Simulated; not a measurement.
# vanadium_Li (+4) in a 56-atom cell of LiMgVO4 (Cmcm)

How does the lattice of LiMgVO4 (Cmcm) respond to vanadium_Li at charge +4, and which states lie at the filling edge? The model is a cell of 56 host atoms with 1 Li taken out and 1 V put in.

Main program and level: unnamed code; plane-wave PAW DFT, PBEsol; relaxation and single points of a defect supercell at fixed charge in a uniform background.

### Step 1. The starting structure

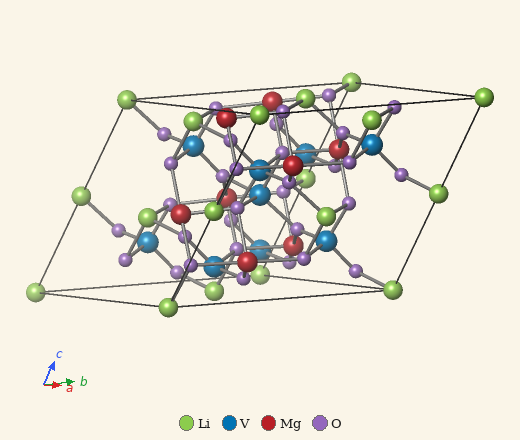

Start, viewed slightly off an axis; lithium green, vanadium blue, magnesium red, oxygen purple. Bonds to atoms that aren't drawn are left out. Some periodic images of atoms are drawn too.

The cell holds 56 atoms: 7 Li, 9 V, 8 Mg and 32 O. Cell: a = 10.594 Å, b = 8.385 Å, c = 10.248 Å, α = 68.5°, β = 47.4°, γ = 64.1°. It derives from LiMgVO4 (space group Cmcm). Nearest the centre at fractional (0.544, 0.706, 0.294): V7 at 0.00 Å, O25 at 1.93 Å, O55 at 1.93 Å, O52 at 2.08 Å, O31 at 2.08 Å, V23 at 2.64 Å, O51 at 3.08 Å, O29 at 3.08 Å. The cell carries charge +4.

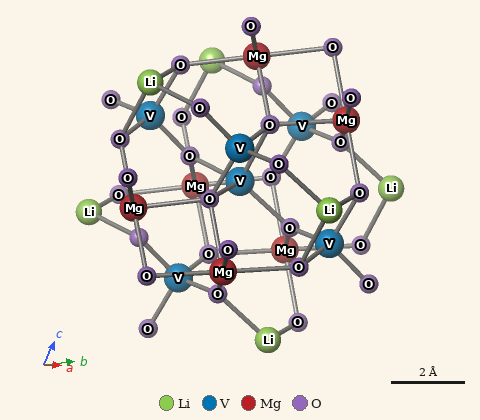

The atoms within 5 Å of the centre.

The host's dielectric constants go in as inputs: (3.63, 3.69, 3.60) for the electrons alone, (12.15, 8.58, 7.38) with the ions, from a response run on this crystal (DFPT, PBEsol) at that run's own cell.

The cell's shortest repeat is 8.4 Å.

### Step 2. Geometry, PBEsol

Random displacements of about 0.05 Å break the site symmetry at the start, so that the relaxation can reach a distorted minimum if there is one. Forces are taken at one point at (¼, ¼, ¼). The cell holds 4 electrons fewer than the neutral one, with a uniform background that keeps it neutral on the whole.

qp4.relax/input.yaml reads:

```yaml
crystal:
  lattice:
    - [0.0, 8.5717248, 6.22503206]
    - [5.61714234, 0.0, 6.22503206]
    - [5.61714234, 8.5717248, 0.0]
  atoms:
    - { symbol: Li, position: [0.4561773, 0.2938227, 0.2061773] }
    - { symbol: Li, position: [0.4561773, 0.2938227, 0.7061773] }
    - { symbol: Li, position: [0.9561773, 0.7938227, 0.2061773] }
    - { symbol: Li, position: [0.9561773, 0.7938227, 0.7061773] }
    - { symbol: Li, position: [0.0438227, 0.2061773, 0.2938227] }
    - { symbol: Li, position: [0.0438227, 0.2061773, 0.7938227] }
    - { symbol: V, position: [0.5438227, 0.7061773, 0.2938227] }
    - { symbol: Li, position: [0.5438227, 0.7061773, 0.7938227] }
    - { symbol: Mg, position: [0.0, 0.5, 0.0] }
    - { symbol: Mg, position: [0.0, 0.5, 0.5] }
    - { symbol: Mg, position: [0.5, 0.0, 0.0] }
    - { symbol: Mg, position: [0.5, 0.0, 0.5] }
    - { symbol: Mg, position: [0.25, 0.75, 0.25] }
    - { symbol: Mg, position: [0.25, 0.75, 0.75] }
    - { symbol: Mg, position: [0.75, 0.25, 0.25] }
    - { symbol: Mg, position: [0.75, 0.25, 0.75] }
    - { symbol: V, position: [0.30234376, 0.44765624, 0.05234376] }
    - { symbol: V, position: [0.30234376, 0.44765624, 0.55234376] }
    - { symbol: V, position: [0.80234376, 0.94765624, 0.05234376] }
    - { symbol: V, position: [0.80234376, 0.94765624, 0.55234376] }
    - { symbol: V, position: [0.19765624, 0.05234376, 0.44765624] }
    - { symbol: V, position: [0.19765624, 0.05234376, 0.94765624] }
    - { symbol: V, position: [0.69765624, 0.55234376, 0.44765624] }
    - { symbol: V, position: [0.69765624, 0.55234376, 0.94765624] }
    - { symbol: O, position: [0.35567399, 0.61446977, 0.38553023] }
    - { symbol: O, position: [0.35567399, 0.61446977, 0.88553023] }
    - { symbol: O, position: [0.85567399, 0.11446977, 0.38553023] }
    - { symbol: O, position: [0.85567399, 0.11446977, 0.88553023] }
    - { symbol: O, position: [0.25754378, 0.99245622, 0.26235582] }
    - { symbol: O, position: [0.25754378, 0.99245622, 0.76235582] }
    - { symbol: O, position: [0.75754378, 0.49245622, 0.26235582] }
    - { symbol: O, position: [0.75754378, 0.49245622, 0.76235582] }
    - { symbol: O, position: [0.24245622, 0.50754378, 0.23764418] }
    - { symbol: O, position: [0.24245622, 0.50754378, 0.73764418] }
    - { symbol: O, position: [0.74245622, 0.00754378, 0.23764418] }
    - { symbol: O, position: [0.74245622, 0.00754378, 0.73764418] }
    - { symbol: O, position: [0.36446977, 0.10567399, 0.39432601] }
    - { symbol: O, position: [0.36446977, 0.10567399, 0.89432601] }
    - { symbol: O, position: [0.86446977, 0.60567399, 0.39432601] }
    - { symbol: O, position: [0.86446977, 0.60567399, 0.89432601] }
    - { symbol: O, position: [0.14432601, 0.88553023, 0.11446977] }
    - { symbol: O, position: [0.14432601, 0.88553023, 0.61446977] }
    - { symbol: O, position: [0.64432601, 0.38553023, 0.11446977] }
    - { symbol: O, position: [0.64432601, 0.38553023, 0.61446977] }
    - { symbol: O, position: [0.48764418, 0.26235582, 0.49245622] }
    - { symbol: O, position: [0.48764418, 0.26235582, 0.99245622] }
    - { symbol: O, position: [0.98764418, 0.76235582, 0.49245622] }
    - { symbol: O, position: [0.98764418, 0.76235582, 0.99245622] }
    - { symbol: O, position: [0.01235582, 0.23764418, 0.00754378] }
    - { symbol: O, position: [0.01235582, 0.23764418, 0.50754378] }
    - { symbol: O, position: [0.51235582, 0.73764418, 0.00754378] }
    - { symbol: O, position: [0.51235582, 0.73764418, 0.50754378] }
    - { symbol: O, position: [0.13553023, 0.39432601, 0.10567399] }
    - { symbol: O, position: [0.13553023, 0.39432601, 0.60567399] }
    - { symbol: O, position: [0.63553023, 0.89432601, 0.10567399] }
    - { symbol: O, position: [0.63553023, 0.89432601, 0.60567399] }
  host:
    repeats: [1, 1, 1]
    atoms:
      - { symbol: Li, position: [0.4561773, 0.2938227, 0.2061773] }
      - { symbol: Li, position: [0.4561773, 0.2938227, 0.7061773] }
      # ... 54 more atoms of the perfect host
total_charge: 4
basis:
  ecutwfc: 420
  xc_grid: 2
hamiltonian:
  xc: pbesol
kpoints:
  mp_grid: { grid: [1, 1, 1], shift: [0.25, 0.25, 0.25] }
scf:
  occupations: { method: fixed }
  max_iter: 80
output:
  forces: true
  charged_corrections:
    epsilon: [3.63, 3.69, 3.6]
    static_epsilon: [12.15, 8.58, 7.38]
    defect_position: [0.543823, 0.706177, 0.293823]
relax:
  f_tol: 0.02
  max_steps: 80
  random_displacement: { amplitude: 0.05, seed: 8241 }
checkpoint:
  write: "../qp4.relax.run"
  compress: false
  write_wavefunctions: true
  write_every: 100000
```

Launch:

```console
$ dft run input.yaml --threads 4 --pin off --max-ram 7536MiB --backend cpu --events-out ev --progress --plain --runs-dir out
```

Numbers of over 12 decimals in the logs are rounded to 6 here.

The log of the run:

```text
[... repeated set-up lines and file paths are left out, and long positions are rounded to six places ...]
Engine: dft, aarch64-unknown-linux-gnu
Pseudopotentials: kind: paw
Pseudopotential: Li, paw, valence charge 3, recommended cutoff 420 eV (normal), Li.paw
Pseudopotential: V, paw, valence charge 13, recommended cutoff 420 eV (normal), V.paw
Pseudopotential: Mg, paw, valence charge 10, recommended cutoff 420 eV (normal), Mg.paw
Pseudopotential: O, paw, valence charge 6, recommended cutoff 420 eV (normal), O.paw
Functional definition: PBEsol
  exchange = pbesol_x
  correlation = pbesol_c
Crystal: 56 atoms, lattice volume = 599.453 Å³
Basis set: ecut = 420 eV, 11639 PW (Γ), exchange–correlation on 144×120×144 points (8 copies of the dense FFT grid, shifted against one another)
Bands: 259, of which v1, the nominal top of the filled ones, is band 203 counted from 1 (202 counted from 0)
Symmetry: 1 space group operations
k-points: 1
Non-local potential: Li, projectors of the file, l = 0: 3, l = 1: 2, l = 2: 1
Non-local potential: V, projectors of the file, l = 0: 3, l = 1: 2, l = 2: 3, l = 3: 1
Non-local potential: Mg, projectors of the file, l = 0: 3, l = 1: 2, l = 2: 1
Non-local potential: O, projectors of the file, l = 0: 2, l = 1: 2, l = 2: 1
PAW form: soft (Blöchl's): semilocal exchange-correlation on the pseudo side does not see the compensation charge
PAW frozen core: V, regenerated for the run's functional, and the local potential with it (the file was generated under x = pbe(κ = 0.804, μ = 0.219515), c = pbe(β = 0.066725))
PAW frozen core: Mg, regenerated for the run's functional, and the local potential with it (the file was generated under x = pbe(κ = 0.804, μ = 0.219515), c = pbe(β = 0.066725))
PAW frozen core: O, regenerated for the run's functional, and the local potential with it (the file was generated under x = pbe(κ = 0.804, μ = 0.219515), c = pbe(β = 0.066725))
PAW one-centre angular grid: Li, 110 points (default); XC on 64 Gauss nodes
PAW one-centre angular grid: V, 590 points (default); XC on 64 Gauss nodes
PAW one-centre angular grid: Mg, 110 points (default); XC on 64 Gauss nodes
PAW one-centre angular grid: O, 110 points (default); XC on 64 Gauss nodes
Initial density: superposition of atomic densities (neutral atoms scaled as one to the charged cell's electrons: chi_scale 0, normalization atom), corrected by the library's trained network
Initial wavefunctions: pseudopotential atomic-orbital guess
Functional: x = pbesol(κ = 0.804, μ = 0.123457), c = pbesol(β = 0.046)
SCF iter   1: F=—  HF=-60720.546151 eV  |F-HF|=—  |Δ(HF+E_count)|=         —  Δρ=5.49e-2  dr2=3.05e1  ethr=1.77e-3  ⟨swp⟩=4.0  Hψ=792  notcnv=0  defer=51
preconditioner: auto → Resta (q_TF=auto, 2.557 Å⁻¹)  ε∞=6.2  [insulator: Δε(μ)=1.261 eV  Ē_g=10.666 eV  n_scr=174 (ndim 8)  ℏωp=24.3 eV  f_vac=0.015  ε∞_Penn≈6.2]
SCF iter   2: F=—  HF=-60731.599274 eV  |F-HF|=—  |Δ(HF+E_count)|=    1.11e1  Δρ=2.20e-1  dr2=5.62e2  ethr=1.77e-3  ⟨swp⟩=3.0  Hψ=473  notcnv=0  defer=51  recentre
SCF iter   3: F=—  HF=-60719.284364 eV  |F-HF|=—  |Δ(HF+E_count)|=    1.23e1  Δρ=4.26e-2  dr2=2.17e1  ethr=1.77e-3  ⟨swp⟩=3.0  Hψ=471  notcnv=0  defer=51
SCF iter   4: F=—  HF=-60717.929795 eV  |F-HF|=—  |Δ(HF+E_count)|=    1.35e0  Δρ=3.18e-2  dr2=1.29e1  ethr=1.77e-3  ⟨swp⟩=2.0  Hψ=274  notcnv=0  defer=53
SCF iter   5: F=—  HF=-60716.971587 eV  |F-HF|=—  |Δ(HF+E_count)|=   9.58e-1  Δρ=3.36e-2  dr2=9.62e0  ethr=1.77e-3  ⟨swp⟩=2.0  Hψ=309  notcnv=0  defer=54
SCF iter   6: F=—  HF=-60717.250773 eV  |F-HF|=—  |Δ(HF+E_count)|=   2.79e-1  Δρ=2.29e-2  dr2=4.54e0  ethr=1.77e-3  ⟨swp⟩=2.0  Hψ=273  notcnv=0  defer=54
SCF iter   7: F=—  HF=-60716.990751 eV  |F-HF|=—  |Δ(HF+E_count)|=   2.60e-1  Δρ=2.02e-2  dr2=4.09e0  ethr=1.12e-3  ⟨swp⟩=2.0  Hψ=214  notcnv=0  defer=54
SCF iter   8: F=—  HF=-60716.876928 eV  |F-HF|=—  |Δ(HF+E_count)|=   1.14e-1  Δρ=1.25e-2  dr2=1.23e0  ethr=1.01e-3  ⟨swp⟩=2.0  Hψ=209  notcnv=0  defer=52
SCF iter   9: F=—  HF=-60716.821639 eV  |F-HF|=—  |Δ(HF+E_count)|=   5.53e-2  Δρ=1.30e-2  dr2=1.55e0  ethr=3.04e-4  ⟨swp⟩=2.0  Hψ=273  notcnv=0  defer=54
SCF iter  10: F=—  HF=-60716.749860 eV  |F-HF|=—  |Δ(HF+E_count)|=   7.18e-2  Δρ=1.46e-2  dr2=2.33e0  ethr=3.04e-4  ⟨swp⟩=2.0  Hψ=215  notcnv=0  defer=53
SCF iter  11: F=—  HF=-60716.812352 eV  |F-HF|=—  |Δ(HF+E_count)|=   6.25e-2  Δρ=1.46e-2  dr2=2.12e0  ethr=3.04e-4  ⟨swp⟩=2.0  Hψ=228  notcnv=0  defer=54
SCF iter  12: F=—  HF=-60716.766783 eV  |F-HF|=—  |Δ(HF+E_count)|=   4.56e-2  Δρ=1.20e-2  dr2=1.53e0  ethr=3.04e-4  ⟨swp⟩=2.0  Hψ=210  notcnv=0  defer=54
SCF iter  13: F=—  HF=-60716.751064 eV  |F-HF|=—  |Δ(HF+E_count)|=   1.57e-2  Δρ=2.43e-2  dr2=5.82e0  ethr=3.04e-4  ⟨swp⟩=1.0  Hψ=208  notcnv=0  defer=51  recentre
SCF iter  14: F=—  HF=-60716.744250 eV  |F-HF|=—  |Δ(HF+E_count)|=   6.81e-3  Δρ=9.66e-3  dr2=9.98e-1  ethr=3.04e-4  ⟨swp⟩=1.0  Hψ=271  notcnv=0  defer=51
SCF iter  15: F=—  HF=-60716.729327 eV  |F-HF|=—  |Δ(HF+E_count)|=   1.49e-2  Δρ=3.12e-3  dr2=1.02e-1  ethr=2.46e-4  ⟨swp⟩=1.0  Hψ=208  notcnv=0  defer=51
SCF iter  16: F=—  HF=-60716.728001 eV  |F-HF|=—  |Δ(HF+E_count)|=   1.33e-3  Δρ=3.55e-3  dr2=1.29e-1  ethr=2.50e-5  ⟨swp⟩=1.0  Hψ=208  notcnv=0  defer=51
SCF iter  17: F=—  HF=-60716.728799 eV  |F-HF|=—  |Δ(HF+E_count)|=   7.99e-4  Δρ=3.85e-3  dr2=1.51e-1  ethr=2.50e-5  ⟨swp⟩=1.0  Hψ=208  notcnv=0  defer=51
SCF iter  18: F=—  HF=-60716.727639 eV  |F-HF|=—  |Δ(HF+E_count)|=   1.16e-3  Δρ=2.52e-3  dr2=6.74e-2  ethr=2.50e-5  ⟨swp⟩=1.0  Hψ=208  notcnv=0  defer=51
SCF iter  19: F=—  HF=-60716.727282 eV  |F-HF|=—  |Δ(HF+E_count)|=   3.58e-4  Δρ=5.56e-4  dr2=3.07e-3  ethr=1.66e-5  ⟨swp⟩=1.0  Hψ=208  notcnv=0  defer=51
SCF iter  20: F=—  HF=-60716.728205 eV  |F-HF|=—  |Δ(HF+E_count)|=   9.24e-4  Δρ=5.84e-4  dr2=3.47e-3  ethr=7.55e-7  ⟨swp⟩=1.0  Hψ=208  notcnv=0  defer=51
SCF iter  21: F=—  HF=-60716.728186 eV  |F-HF|=—  |Δ(HF+E_count)|=   1.89e-5  Δρ=1.69e-4  dr2=2.59e-4  ethr=7.55e-7  ⟨swp⟩=1.0  Hψ=208  notcnv=0  defer=51
SCF iter  22: F=—  HF=-60716.728182 eV  |F-HF|=—  |Δ(HF+E_count)|=   4.03e-6  Δρ=1.14e-4  dr2=1.25e-4  ethr=6.37e-8  ⟨swp⟩=1.0  Hψ=208  notcnv=0  defer=51
SCF iter  23: F=—  HF=-60716.728183 eV  |F-HF|=—  |Δ(HF+E_count)|=   5.82e-7  Δρ=2.11e-4  dr2=4.72e-4  ethr=3.07e-8  ⟨swp⟩=1.0  Hψ=208  notcnv=0  defer=51  recentre
SCF iter  24: F=-60716.728177 eV  HF=-60716.728181 eV  |F-HF|=3.17e-6  |Δ(HF+E_count)|=   2.28e-6  Δρ=2.24e-5  dr2=3.99e-6  ethr=2.46e-9  ⟨swp⟩=2.0  Hψ=650  notcnv=0
SCF 1 converged in 24 iterations: F = -60716.728177 eV  dr2 = 3.99e-6
[...]
relax step   2: F+E_penalty+E_count = -60719.65557901 eV  Δ(F+E_penalty+E_count) = -2.927e0 eV  max|allowed force component| = 4.144e0 eV/Å  Δτ_max = 0.1926 Å  (19 SCF iters, dr2 threshold 1.00e-4 eV, accepted)
relax step   3: F+E_penalty+E_count = -60721.58210333 eV  Δ(F+E_penalty+E_count) = -1.927e0 eV  max|allowed force component| = 1.537e0 eV/Å  Δτ_max = 0.2000 Å  (10 SCF iters, dr2 threshold 1.00e-4 eV, accepted)
relax step   4: F+E_penalty+E_count = -60721.53204835 eV  Δ(F+E_penalty+E_count) = +5.005e-2 eV  max|allowed force component| = 2.243e0 eV/Å  Δτ_max = 0.2000 Å  (9 SCF iters, dr2 threshold 1.00e-4 eV, rejected (line search))
relax step   5: F+E_penalty+E_count = -60721.84726888 eV  Δ(F+E_penalty+E_count) = -2.652e-1 eV  max|allowed force component| = 5.205e-1 eV/Å  Δτ_max = 0.0977 Å  (14 SCF iters, accepted)
relax step   6: F+E_penalty+E_count = -60721.86907201 eV  Δ(F+E_penalty+E_count) = -2.180e-2 eV  max|allowed force component| = 3.102e-1 eV/Å  Δτ_max = 0.0510 Å  (7 SCF iters, dr2 threshold 3.10e-5 eV, accepted)
relax step   7: F+E_penalty+E_count = -60721.89225669 eV  Δ(F+E_penalty+E_count) = -2.318e-2 eV  max|allowed force component| = 2.571e-1 eV/Å  Δτ_max = 0.1500 Å  (10 SCF iters, dr2 threshold 1.10e-5 eV, accepted)
relax step   8: F+E_penalty+E_count = -60721.90891558 eV  Δ(F+E_penalty+E_count) = -1.666e-2 eV  max|allowed force component| = 1.345e-1 eV/Å  Δτ_max = 0.0354 Å  (7 SCF iters, dr2 threshold 2.35e-5 eV, accepted)
relax step   9: F+E_penalty+E_count = -60721.91296760 eV  Δ(F+E_penalty+E_count) = -4.052e-3 eV  max|allowed force component| = 2.300e-1 eV/Å  Δτ_max = 0.0853 Å  (10 SCF iters, dr2 threshold 4.94e-6 eV, accepted)
relax step  10: F+E_penalty+E_count = -60721.92143257 eV  Δ(F+E_penalty+E_count) = -8.465e-3 eV  max|allowed force component| = 3.515e-2 eV/Å  Δτ_max = 0.0257 Å  (7 SCF iters, dr2 threshold 1.45e-5 eV, accepted)
relax step  11: F+E_penalty+E_count = -60721.92206417 eV  Δ(F+E_penalty+E_count) = -6.316e-4 eV  max|allowed force component| = 2.360e-2 eV/Å  Δτ_max = 0.0067 Å  (10 SCF iters, accepted)
SCF iter   1: F=—  HF=-60721.921747 eV  |F-HF|=—  |Δ(HF+E_count)|=         —  Δρ=4.17e-4  dr2=9.78e-4  ethr=2.34e-6  ⟨swp⟩=4.0  Hψ=464  notcnv=0  defer=54
SCF iter   2: F=—  HF=-60721.921730 eV  |F-HF|=—  |Δ(HF+E_count)|=   1.72e-5  Δρ=2.55e-4  dr2=3.07e-4  ethr=2.41e-7  ⟨swp⟩=2.0  Hψ=389  notcnv=0  defer=52
SCF iter   3: F=—  HF=-60721.921701 eV  |F-HF|=—  |Δ(HF+E_count)|=   2.85e-5  Δρ=1.53e-4  dr2=1.46e-4  ethr=7.56e-8  ⟨swp⟩=2.0  Hψ=359  notcnv=0  defer=53
SCF iter   4: F=—  HF=-60721.921596 eV  |F-HF|=—  |Δ(HF+E_count)|=   1.05e-4  Δρ=9.42e-5  dr2=6.52e-5  ethr=3.58e-8  ⟨swp⟩=2.0  Hψ=358  notcnv=0  defer=52
SCF iter   5: F=—  HF=-60721.922365 eV  |F-HF|=—  |Δ(HF+E_count)|=   7.69e-4  Δρ=2.59e-5  dr2=6.33e-6  ethr=1.61e-8  ⟨swp⟩=2.0  Hψ=359  notcnv=0  defer=52
SCF iter   6: F=—  HF=-60721.922365 eV  |F-HF|=—  |Δ(HF+E_count)|=   6.83e-7  Δρ=1.78e-5  dr2=2.17e-6  ethr=1.56e-9  ⟨swp⟩=2.0  Hψ=350  notcnv=0  defer=52
SCF iter   7: F=—  HF=-60721.922365 eV  |F-HF|=—  |Δ(HF+E_count)|=   4.54e-8  Δρ=7.10e-6  dr2=3.21e-7  ethr=5.34e-10  ⟨swp⟩=2.0  Hψ=380  notcnv=0  defer=52
SCF iter   8: F=—  HF=-60721.922365 eV  |F-HF|=—  |Δ(HF+E_count)|=   1.03e-7  Δρ=5.72e-6  dr2=2.22e-7  ethr=2.46e-11  ⟨swp⟩=4.0  Hψ=707  notcnv=0
SCF iter   9: F=-60721.922365 eV  HF=-60721.922365 eV  |F-HF|=1.65e-8  |Δ(HF+E_count)|=   4.07e-9  Δρ=2.48e-6  dr2=4.36e-8  ethr=2.46e-11  ⟨swp⟩=2.0  Hψ=860  notcnv=0
SCF 12 converged in 9 iterations: F = -60721.922365 eV  dr2 = 4.36e-8
relax step  12: F+E_penalty+E_count = -60721.92236485 eV  Δ(F+E_penalty+E_count) = -3.007e-4 eV  max|allowed force component| = 1.829e-2 eV/Å  Δτ_max = 0.0075 Å  (9 SCF iters, accepted)
NSCF: frozen V_eff on 1 k-points
the band table was solved once a step of the walk had ended and its energy, with any forces and stress, was formed, with the checks that follow a solve (1066 applications of the Hamiltonian). They found nothing against the state; [...]
SCF converged after 9 iterations
Free energy (F): -60721.922365 eV
Harris-Foulkes:  -60721.922365 eV  (|F-HF|=1.65e-8)
Internal energy: -60721.922365 eV  (E = F + TS)
E sigma→0 (E₀):  -60721.922365 eV
Fermi energy:    5.646465 eV
--- Per-component energies (eV) ---
  E_band       = -5977.458976
  E_kinetic    = 9349.351438
  E_local      = -37526.730495  (includes V_loc(G=0)·N_el)
  E_nonlocal   = 1625.624528
  E_hartree    = 14285.645820
  E_xc         = -3773.946177
  E_vxc        = -4834.088208  (∫ρ·V_xc dr)
  E_paw        = -17005.753273  (= ΣΔE_a)
  E_vpaw       = -3162.994183  (= ΣTr[D̂ρ^β])
  E_aug_tail   = 0.080592  (compensation charges beyond the density's cutoff)
  E_ewald      = -27679.142022
  E_core_change = 2.947223  (= ΣΔE_core)
  E_smearing   = -0.000000  (= −TS)
  E_closure    = -0.000000  (closes the sum)
  E_deformation_potential = 64.087315  (in the stress; not in F)
  Σ components = -60721.922365   (vs F -60721.922365, Δ=0.00e0)
--- Forces (eV/Å), atoms counted from 1 ---
  atom   1  Li     0.00081806    -0.00078960    -0.00065449
  atom   2  Li    -0.00137731     0.00025285     0.00022994
  [... 4 atoms left out ...]
  atom   7  V     -0.00672025    -0.00116934     0.00002831
  [... 10 atoms left out ...]
  atom  18  V     -0.00306997    -0.00279687    -0.00221232
  atom  19  V     -0.00518810    -0.00130951     0.00281439
  [... 3 atoms left out ...]
  atom  23  V      0.01100463    -0.01828692     0.00126146
  [... 1 atom left out ...]
  atom  25  O      0.00246829    -0.00288122    -0.00137703
  [... 3 atoms left out ...]
  atom  29  O     -0.00161523     0.00058942     0.00010959
  [... 1 atom left out ...]
  atom  31  O     -0.00046080     0.01122134    -0.00091244
  [... 19 atoms left out ...]
  atom  51  O      0.00270946    -0.00015200     0.00011504
  atom  52  O     -0.00883483     0.00703610     0.00004898
  [... 2 atoms left out ...]
  atom  55  O      0.00203644    -0.00213843     0.00032649
  [... 1 atom left out ...]
  max |Σ_I F_I| component: 1.79e-5 eV/Å
--- Charged-cell corrections in eV (Makov–Payne, q = +4.000 e, ε = [12.150, 8.580, 7.380]) ---
  F (periodic)     = -60721.922365  (uncorrected; the corrections below are reported, never added to it)
  E_corr1          = +4.267909  (monopole, q²α_M/2ε̄L, of the cell on which ε is isotropic)
  F Makov-Payne    = -60717.654456  (F + E_corr1; no measured alignment; for a localised charge, not one spread in a band: unchecked)
  no potential alignment in this run, which stands beside a crystal: run the host's input off dft write-host-input, and read the two finished runs by dft place-levels (neither reads a slab, a wire or a sheet, whose cell leaves a vacuum)
--- Band table (eV) ---
  k-point 0: bands = ["-66.2360", "-66.2351", "-66.2345", "-66.2335", [... 251 left out ...] "14.9322", "15.1928", "15.3107", "15.3957"]
--- Relaxed structure (12 steps of the walk, 11 accepted, 0 SCFs on fresh bases) ---
  F+E_penalty+E_count = -60721.92236485 eV   max|allowed force component| = 1.829e-2 eV/Å
  atoms:
    - { symbol: Li, position: [0.447634, 0.300698, 0.209088] }
    - { symbol: Li, position: [0.462022, 0.289976, 0.711957] }
    [... 4 atoms left out ...]
    - { symbol: V, position: [0.577926, 0.672271, 0.270648] }
    [... 10 atoms left out ...]
    - { symbol: V, position: [0.308918, 0.451616, 0.553693] }
    - { symbol: V, position: [0.798537, 0.941309, 0.064354] }
    [... 3 atoms left out ...]
    - { symbol: V, position: [0.734886, 0.515273, 0.433464] }
    [... 1 atom left out ...]
    - { symbol: O, position: [0.379761, 0.635322, 0.371528] }
    [... 3 atoms left out ...]
    - { symbol: O, position: [0.256795, 0.993334, 0.264382] }
    [... 1 atom left out ...]
    - { symbol: O, position: [0.761217, 0.489018, 0.240887] }
    [... 19 atoms left out ...]
    - { symbol: O, position: [0.510692, 0.739771, 0.009458] }
    - { symbol: O, position: [0.543362, 0.707050, 0.453631] }
    [... 2 atoms left out ...]
    - { symbol: O, position: [0.615075, 0.870318, 0.136347] }
    [... 1 atom left out ...]
```

Elapsed: 1.9 min, on 4 threads of Arm Neoverse V1, shared host; peak memory 1.3 GiB; 7.2 min of CPU time.

[end of part 1 of 2]

[Logs are printed without paths, hosts, clocks, repeated set-up lines and the standing remarks that a program may print on its own settings, such as how far it seeks lower states.]

[Hosts, paths, dates, database ids (printed as entryN), source tags and the programs' standing remarks are cut or masked in the printed files.]

[A defect's name tells the site on which it was built; relaxed atoms can leave that site.]

[For some hosts the program warned that the k-mesh of the response run may be too coarse for force constants and the static dielectric constant; such warnings are not shown here.]
